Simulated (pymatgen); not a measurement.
# X-ray and neutron powder patterns of VOF₂

VOF₂ in the monoclinic space group C2/m, a = 9.868 Å, b = 3.633 Å, c = 3.103 Å and β = 107.6° (computed by DFT). Both patterns were computed from this one structure by kinematic theory, for Cu Kα radiation (1.5418 Å) and neutrons of 2.52 Å (nuclear scattering alone). The axis Q = 4π sin θ/λ doesn’t depend on the wavelength, so lines of the same planes stand at the same place.

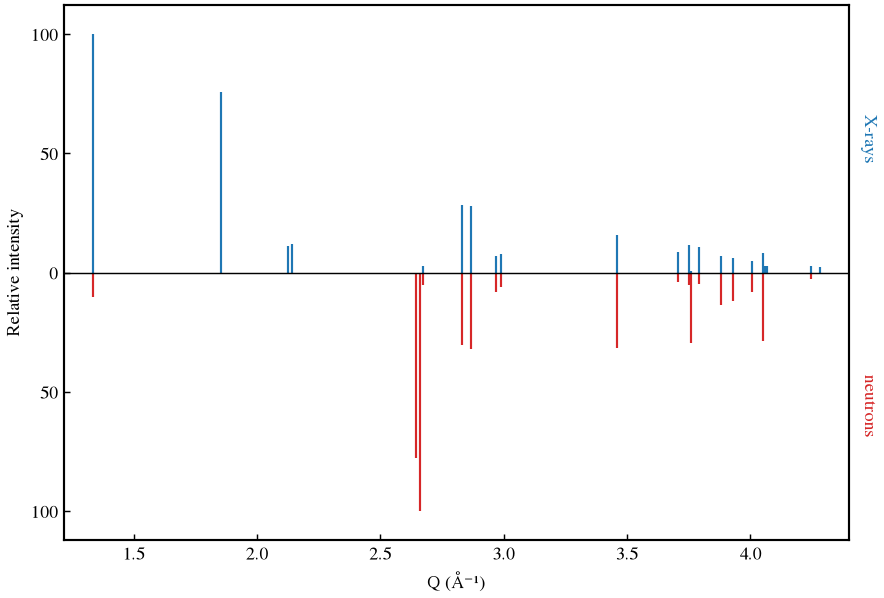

In the range that both cover, (200) (d = 4.704 Å) is the strongest line with X-rays and (111̄) (d = 2.359 Å) with neutrons. (510) goes from 1 % with X-rays to 30 % with neutrons. (200) goes from 100 % with X-rays to 10 % with neutrons. X-rays scatter from electrons, so V with 23 of them outweighs O with 8, and the atoms' scattering falls off towards high Q. Neutrons scatter from nuclei, without such a fall-off, and with scattering lengths that have nothing to do with the number of electrons: −0.4 fm for V, 5.7 fm for F and 5.8 fm for O. The negative sign of V means a phase opposite to that of the other nuclei. The X-ray pattern was computed with a B factor of 0.3 Å², the neutron pattern with the atoms at rest. Both patterns are scaled to their strongest line in the range shown; lines under about 2 % are missing. The structure is taken as given: this run doesn't tell whether it is the form that the compound takes at room conditions.

What the underlying runs cost (pymatgen, VOF2), all on 1 thread of Arm Neoverse V1, shared host:

| run | wall time |
| --- | --- |
| X-ray powder pattern | 1.5 s |
| neutron powder pattern | 1.5 s |
